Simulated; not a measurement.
# B2F4: single points with varied inputs, part 2 of 2

Gaussian basis; the settings change from run to run.

## (6) SPW92/cc-pVTZ

This run has finite nuclei, high accuracy.

in.yaml

```yaml
crystal:
  periodic: [false, false, false]
  atoms:
    - {symbol: F, position_ang: [0.765018, -0.675846, 1.618136]}
    - {symbol: B, position_ang: [0.289071, -0.713932, 0.392576]}
    - {symbol: F, position_ang: [0.270725, -1.882105, -0.211586]}
    - {symbol: B, position_ang: [-0.289083, 0.713934, -0.392576]}
    - {symbol: F, position_ang: [-0.767242, 0.675429, -1.617263]}
    - {symbol: F, position_ang: [-0.268490, 1.882530, 0.210693]}
basis:
  gaussian: {orbitals: cc-pVTZ, nuclear_model: gaussian}
hamiltonian: {xc: {name: SPW92}}
accuracy: high
```

Started as:

```console
> dft run in.yaml --threads 4 --pin off --events-out ev --progress --plain --max-ram 10444MiB
```

Output:

```text
Functional definition: SPW92
  name "SPW92"
  cite "Dirac, Proc. Camb. Phil. Soc. 26, 376 (1930) doi:10.1017/S0305004100016108"
  cite "Slater, Phys. Rev. 81, 385 (1951) doi:10.1103/PhysRev.81.385"
  cite "Perdew & Wang, Phys. Rev. B 45, 13244 (1992) doi:10.1103/PhysRevB.45.13244"
  exchange = slater_x
  correlation = pw_c
3096 factors; integrals over basis functions are off by at most 7.7e-9 eV
mean field evaluation 1: about -12144.2704 eV, gradient 4.9e1 eV
mean field evaluation 2: about -12138.4037 eV, gradient 8.5e1 eV
mean field evaluation 4: about -12147.3944 eV, gradient 9.2e-1 eV
mean field evaluation 8: about -12147.3922 eV, gradient 2.5e-2 eV
mean field evaluation 16: about -12147.3922 eV, gradient 2.3e-6 eV
mean field -12147.39220851 eV, -446.4084298647 hartree, gradient 2.0e-8 eV, S^2 0.000000; 0 other end points of the search recorded, 0 dependent functions left out
reference -12147.39221220 eV, -446.4084300000 hartree; 23, 23 occupied and 157, 157 virtual orbitals, 3096 factors
Total energy: -12147.39221220 eV, -446.4084300000 hartree
```

Wall time 3.6 s (4 threads of Arm Neoverse V1, shared host); peak memory 0.66 GiB.

## (7) rPW86-PBE/6-31G

Options: density fitting with cc-pVTZ-jkfit, a grid of angular degree 11, D3(BJ) dispersion.

in.yaml: that of step 6 with these lines changed.

```diff
@@ -10,4 +10,3 @@
 basis:
-  gaussian: {orbitals: cc-pVTZ, nuclear_model: gaussian}
-hamiltonian: {xc: {name: SPW92}}
-accuracy: high
+  gaussian: {orbitals: 6-31G, fitting: {mean_field: cc-pVTZ-jkfit}, final_grid: {core_spheres: 5, valence_spheres: 4, degree: 11}}
+hamiltonian: {xc: {name: rPW86-PBE}, dispersion: d3bj}
```

Same command.

Output:

```text
Functional definition: rPW86-PBE
  name "rPW86-PBE"
  cite "Murray, Lee & Langreth, J. Chem. Theory Comput. 5, 2754 (2009) doi:10.1021/ct900365q"
  cite "Perdew, Burke & Ernzerhof, Phys. Rev. Lett. 77, 3865 (1996) doi:10.1103/PhysRevLett.77.3865"
  parent pbe
  exchange = rpw86_x
  correlation = pbe_c
474 factors; integrals over basis functions are off by at most 3.9e-3 eV
mean field evaluation 1: about -12239.6825 eV, gradient 5.0e1 eV
mean field evaluation 2: about -12228.4610 eV, gradient 1.0e2 eV
mean field evaluation 4: about -12243.3287 eV, gradient 9.5e-1 eV
mean field evaluation 8: about -12243.3040 eV, gradient 8.5e-2 eV
mean field evaluation 16: about -12243.3040 eV, gradient 2.3e-6 eV
mean field -12243.30400441 eV, -449.9331233525 hartree, gradient 2.3e-6 eV, S^2 0.000000; 0 other end points of the search recorded, 0 dependent functions left out
reference -12243.30404161 eV, -449.9331247195 hartree; 23, 23 occupied and 31, 31 virtual orbitals, 474 factors
Total energy: -12243.37854679 eV, -449.9358627344 hartree
```

It took 0.25 s on 4 threads of Arm Neoverse V1, shared host.

## (8) revPBE0/STO-3G

This run has charge -1, multiplicity 2, atoms shaken by 0.03 Å, a point charge of 0.50 e beside it, D4 dispersion.

in.yaml

```yaml
crystal:
  periodic: [false, false, false]
  atoms:
    - {symbol: F, position_ang: [0.810895, -0.654211, 1.601280]}
    - {symbol: B, position_ang: [0.282450, -0.726955, 0.384753]}
    - {symbol: F, position_ang: [0.286195, -1.907563, -0.148508]}
    - {symbol: B, position_ang: [-0.316149, 0.685124, -0.359424]}
    - {symbol: F, position_ang: [-0.765406, 0.648686, -1.669416]}
    - {symbol: F, position_ang: [-0.304603, 1.860701, 0.224744]}
basis:
  gaussian: {orbitals: STO-3G, point_charges: [{charge: 0.50, position_ang: [4.842, 0.372, -0.289]}]}
total_charge: -1
magnetization: {spin_polarized: true, initial_magnetization: 1}
hamiltonian: {xc: {name: revPBE0}, dispersion: d4}
output: {forces: true}
```

Same command.

Output:

```text
Functional definition: revPBE0
  name "revPBE0"
  cite "Zhang & Yang, Phys. Rev. Lett. 80, 890 (1998) doi:10.1103/PhysRevLett.80.890"
  cite "Adamo & Barone, J. Chem. Phys. 110, 6158 (1999) doi:10.1063/1.478522"
  cite "Perdew, Burke & Ernzerhof, Phys. Rev. Lett. 77, 3865 (1996) doi:10.1103/PhysRevLett.77.3865"
  parameter a = 0.25
  parameter kappa = 1.245
  parameter beta = 0.06672455060314922
  exchange = (1 - a)*pbe_x(kappa = kappa, mu = beta*pi^2/3) + a*exact_x
  correlation = pbe_c(beta = beta)
425 factors; integrals over basis functions are off by at most 1.4e-4 eV
mean field evaluation 1: about -12043.8485 eV, gradient 5.6e0 eV
mean field evaluation 2: about -12044.0322 eV, gradient 2.1e0 eV
mean field evaluation 4: about -12044.0632 eV, gradient 9.2e-2 eV
mean field evaluation 8: about -12044.0618 eV, gradient 1.8e-3 eV
mean field -12044.06176627 eV, -442.6111061523 hartree, gradient 1.3e-5 eV, S^2 0.750870; 0 other end points of the search recorded, 0 dependent functions left out
the calculation of the forces begins
reference -12044.06177885 eV, -442.6111066145 hartree; 24, 23 occupied and 6, 7 virtual orbitals, 425 factors
Total energy: -12044.31429935 eV, -442.6203865717 hartree
Atom 0 at     0.810895    -0.654211     1.601280 Å, force     1.353222    -0.244797     2.967019 eV/Å
Atom 1 at     0.282450    -0.726955     0.384753 Å, force    -2.031736     6.591853    -1.902927 eV/Å
Atom 2 at     0.286195    -1.907563    -0.148508 Å, force     0.108080    -4.401968    -1.798420 eV/Å
Atom 3 at    -0.316149     0.685124    -0.359424 Å, force     1.242213    -5.819433    -0.215347 eV/Å
Atom 4 at    -0.765406     0.648686    -1.669416 Å, force    -0.257733     0.537211    -0.251804 eV/Å
Atom 5 at    -0.304603     1.860701     0.224744 Å, force    -0.156665     3.363075     1.173602 eV/Å
Dipole moment:     0.002219    -0.020734     0.032533 e Å
```

Wall time 0.55 s (4 threads of Arm Neoverse V1, shared host).

Largest force 7.156 eV/Å, ⟨S²⟩ 0.751.

## (9) r2SCAN50/def2-mTZVP

Options: unrestricted orbitals, D4 dispersion, high accuracy.

in.yaml

```yaml
crystal:
  periodic: [false, false, false]
  atoms:
    - {symbol: F, position_ang: [0.765018, -0.675846, 1.618136]}
    - {symbol: B, position_ang: [0.289071, -0.713932, 0.392576]}
    - {symbol: F, position_ang: [0.270725, -1.882105, -0.211586]}
    - {symbol: B, position_ang: [-0.289083, 0.713934, -0.392576]}
    - {symbol: F, position_ang: [-0.767242, 0.675429, -1.617263]}
    - {symbol: F, position_ang: [-0.268490, 1.882530, 0.210693]}
basis:
  gaussian: {orbitals: def2-mTZVP}
magnetization: {spin_polarized: true, initial_magnetization: 0}
hamiltonian: {xc: {name: r2SCAN50}, dispersion: d4}
accuracy: high
```

Same command.

Output:

```text
Functional definition: r2SCAN50
  name "r2SCAN50"
  cite "Bursch, Neugebauer, Ehlert & Grimme, J. Chem. Phys. 156, 134105 (2022) doi:10.1063/5.0086040"
  cite "Furness, Kaplan, Ning, Perdew & Sun, J. Phys. Chem. Lett. 11, 8208 (2020) doi:10.1021/acs.jpclett.0c02405"
  cite "Furness, Kaplan, Ning, Perdew & Sun, J. Phys. Chem. Lett. 11, 9248 (2020) doi:10.1021/acs.jpclett.0c03077"
  parent r2scan
  parameter a = 0.5
  parameter k0 = 0.174
  parameter k1 = 0.065
  parameter a1 = 4.9479
  exchange = (1 - a)*r2scan_x(k0 = k0, k1 = k1, a1 = a1) + a*exact_x
  correlation = r2scan_c
2239 factors; integrals over basis functions are off by at most 1.0e-8 eV
mean field evaluation 1: about -12220.0332 eV, gradient 3.3e1 eV
mean field evaluation 2: about -12219.8354 eV, gradient 3.6e1 eV
mean field evaluation 4: about -12223.0309 eV, gradient 9.5e-1 eV
mean field evaluation 8: about -12223.0652 eV, gradient 2.9e-2 eV
mean field evaluation 16: about -12223.0652 eV, gradient 1.7e-6 eV
mean field -12223.06523532 eV, -449.1893623069 hartree, gradient 1.9e-8 eV, S^2 0.000000; 0 other end points of the search recorded, 0 dependent functions left out
reference -12223.06523643 eV, -449.1893623477 hartree; 23, 23 occupied and 91, 91 virtual orbitals, 2239 factors
Total energy: -12223.09388237 eV, -449.1904150665 hartree
```

Wall time 8.5 s (4 threads of Arm Neoverse V1, shared host); peak memory 0.73 GiB.

⟨S²⟩ 0.000.

## (10) r2SCAN50/def2-mTZVPP

Options: atoms shaken by 0.15 Å.

in.yaml

```yaml
crystal:
  periodic: [false, false, false]
  atoms:
    - {symbol: F, position_ang: [1.040018, -0.921940, 1.595965]}
    - {symbol: B, position_ang: [0.183956, -0.758335, 0.419602]}
    - {symbol: F, position_ang: [0.375584, -1.673008, -0.118032]}
    - {symbol: B, position_ang: [-0.030418, 0.676514, -0.230796]}
    - {symbol: F, position_ang: [-1.024656, 0.608054, -1.687807]}
    - {symbol: F, position_ang: [-0.262186, 1.849327, -0.013021]}
basis:
  gaussian: {orbitals: def2-mTZVPP}
hamiltonian: {xc: {name: r2SCAN50}}
output: {forces: true}
```

Launched as before.

Output:

```text
Functional definition: r2SCAN50
  name "r2SCAN50"
  cite "Bursch, Neugebauer, Ehlert & Grimme, J. Chem. Phys. 156, 134105 (2022) doi:10.1063/5.0086040"
  cite "Furness, Kaplan, Ning, Perdew & Sun, J. Phys. Chem. Lett. 11, 8208 (2020) doi:10.1021/acs.jpclett.0c02405"
  cite "Furness, Kaplan, Ning, Perdew & Sun, J. Phys. Chem. Lett. 11, 9248 (2020) doi:10.1021/acs.jpclett.0c03077"
  parent r2scan
  parameter a = 0.5
  parameter k0 = 0.174
  parameter k1 = 0.065
  parameter a1 = 4.9479
  exchange = (1 - a)*r2scan_x(k0 = k0, k1 = k1, a1 = a1) + a*exact_x
  correlation = r2scan_c
1204 factors; their error is unknown
mean field evaluation 1: about -12212.7314 eV, gradient 5.5e1 eV
mean field evaluation 2: about -12209.5208 eV, gradient 7.4e1 eV
mean field evaluation 4: about -12217.2031 eV, gradient 2.8e0 eV
mean field evaluation 8: about -12217.2170 eV, gradient 5.2e-2 eV
mean field evaluation 16: about -12217.3020 eV, gradient 7.5e-5 eV
mean field -12217.30195989 eV, -448.9775658413 hartree, gradient 9.8e-6 eV, S^2 0.000000; 0 other end points of the search recorded, 0 dependent functions left out
the calculation of the forces begins
reference -12217.30196706 eV, -448.9775661046 hartree; 23, 23 occupied and 111, 111 virtual orbitals, 1204 factors
Total energy: -12217.30196706 eV, -448.9775661046 hartree
Atom 0 at     1.040018    -0.921940     1.595965 Å, force    -2.389139     2.099684    -0.477461 eV/Å
Atom 1 at     0.183956    -0.758335     0.419602 Å, force     2.952390    14.076318    13.825400 eV/Å
Atom 2 at     0.375584    -1.673008    -0.118032 Å, force     1.174177   -18.803757   -12.817852 eV/Å
Atom 3 at    -0.030418     0.676514    -0.230796 Å, force    -5.981501     0.345120    -5.967416 eV/Å
Atom 4 at    -1.024656     0.608054    -1.687807 Å, force     3.155234    -1.027144     3.489034 eV/Å
Atom 5 at    -0.262186     1.849327    -0.013021 Å, force     1.088838     3.309779     1.948295 eV/Å
Dipole moment:     0.175983    -0.067536     0.307454 e Å
```

Run time: 2.6 s. Hardware: 4 threads of Arm Neoverse V1, shared host; peak memory 0.32 GiB.

Largest force 22.787 eV/Å, dipole 1.73 D.

## (11) All runs side by side

```tsv
level	charge	multiplicity	geometry	functions	energy (eV)	time
CAM-B3LYP/cc-pVTZ-DK	0	3	shaken	180	-12227.829	3.3 s
BLYP/6-31G	0	1	shaken	54	-12221.695	0.4 s
r2SCANh/def2-SVP	0	1	relaxed	84	-12210.603	3.8 s
PBE-QIDH/pcseg-2	0	1	relaxed	180	-12217.221	4.3 s
SPW92/cc-pVTZ	0	1	relaxed	180	-12147.392	3.6 s
rPW86-PBE/6-31G	0	1	relaxed	54	-12243.379	0.25 s
revPBE0/STO-3G	-1	2	shaken, point charge	30	-12044.314	0.55 s
r2SCAN50/def2-mTZVP	0	1	relaxed	114	-12223.094	8.5 s
r2SCAN50/def2-mTZVPP	0	1	shaken	134	-12217.302	2.6 s
```

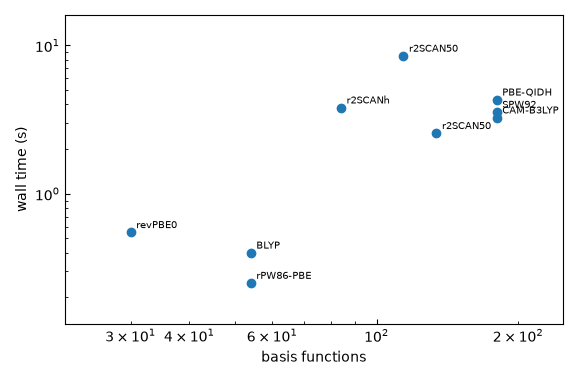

Wall time against the number of basis functions (shared host).

## (12) What came out

This closing draws on all 2 parts.

| quantity | value |
| --- | --- |
| runs | 9 |
| quickest | rPW86-PBE/6-31G, 0.25 s |
| slowest | r2SCAN50/def2-mTZVP, 8.5 s |
| spread of total energies, same state and geometry | 96.0 eV |
| dipole, same state and geometry | 0.00 to 0.00 D |

In words: r2SCAN50/def2-mTZVP took 34 times as long as rPW86-PBE/6-31G. The jobs differ in tasks and options as well as level. The totals spread over 96 eV; they can't be compared across methods or bases. At the PBE0-D4/def2-TZVP geometry and in the same state, runs without warnings or point charges leave forces up to 0.34 eV/Å (PBE-QIDH/pcseg-2), against 22.8 eV/Å where the atoms were moved.
